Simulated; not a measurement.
# Al_Sr in SrO: formation energy and charge states

Al on a Sr site (Al_Sr) in SrO (Fm3̄m), in a supercell of 54 atoms. The energies are r²SCAN results of an electronic-structure code. Formation energies are given with chemical potentials of the pure elements. For Sr that is the Sr-rich limit. Other conditions shift all charge states alike, by an amount that depends on the compounds of Al too. The solid line is the lowest formation energy, dotted lines continue each charge state, and the slope is the charge.

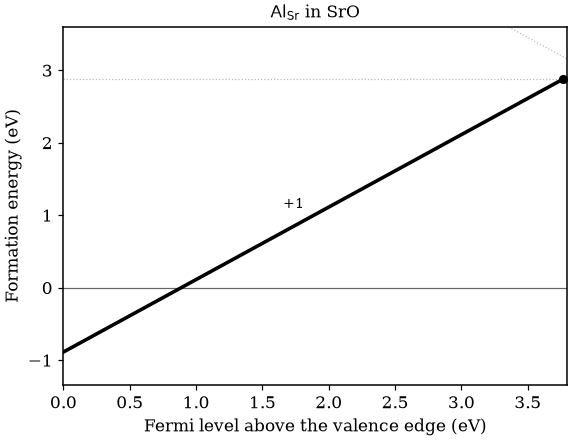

**Which charge state is the lowest with the Fermi level 2.3 eV above the valence edge, and what does the defect cost there?** +1, at 1.41 eV.

**Where is the level ε(+1/0)?** 3.77 eV above the valence edge, which is 0.03 eV below the conduction edge.

**Does it act as a donor or an acceptor when the Fermi level is in the middle of the gap?** As a donor: it is positively charged.

Levels within about 0.2 eV of a band edge can't be told from shallow ones in a cell of 54 atoms. Where a line runs below zero the crystal would take up the defect until the Fermi level has moved. Charge states from +1 to −1 were run. Charged states carry corrections for the periodic images and the potential's zero, of up to 0.32 eV. The gap is 3.80 eV in r²SCAN, as a rule still less than the measured one. Al is taken from the pure element. If one of its compounds is more stable under these conditions, the defect costs more, by the same amount in every charge state.

Unless a measurement is named, the values are calculated.

Wall times in the study that this comes from, which may hold more runs than are used here, all on 4 threads of Arm Neoverse V1, shared host:

| run | level | formula | atoms | charge | k-mesh | cutoff | runs | wall time |
| --- | --- | --- | --- | --- | --- | --- | --- | --- |
| relaxation of atoms | r2SCAN | Sr26AlO27 | 54 | -1 | 1×1×1 | 500 eV | 1 | 4.3 min |
| relaxation of atoms | r2SCAN, spin-polarised | Sr26AlO27 | 54 | 0 | 1×1×1 | 500 eV | 1 | 7.4 min |
| relaxation of atoms | r2SCAN | Sr26AlO27 | 54 | +1 | 1×1×1 | 500 eV | 1 | 3.6 min |
| SCF | r2SCAN | SrO | 2 in the unit cell | 0 | 1×1×1 | 500 eV | 1 | 19 s |
| SCF and bands | r2SCAN | SrO | 2 | 0 | 9×9×9 | 500 eV | 2 | 1.4 to 1.5 s each |
| SCF, from a saved state | r2SCAN | Sr26AlO27 | 54 | -1 | 2×2×2 | 500 eV | 1 | 2.3 min |
| SCF, from a saved state | r2SCAN, spin-polarised | Sr26AlO27 | 54 | 0 | 2×2×2 | 500 eV | 2 | 6.2 to 6.4 min each |
| SCF and fields at the nuclei, from a saved state | r2SCAN, spin-polarised | Sr26AlO27 | 54 | 0 | 2×2×2 | 500 eV | 1 | 5.6 min |
| SCF, from a saved state | r2SCAN | Sr26AlO27 | 54 | +1 | 2×2×2 | 500 eV | 1 | 2.2 min |
| SCF | r2SCAN | SrO | 54 | 0 | 2×2×2 | 500 eV | 1 | 36 s |
| place-levels (post-processing) | r2SCAN | Sr26AlO27 | 54 | 0 | – | – | 1 | 0.39 s |

Each time is that of one step. Some steps read the files of earlier runs, which need not all be listed here.
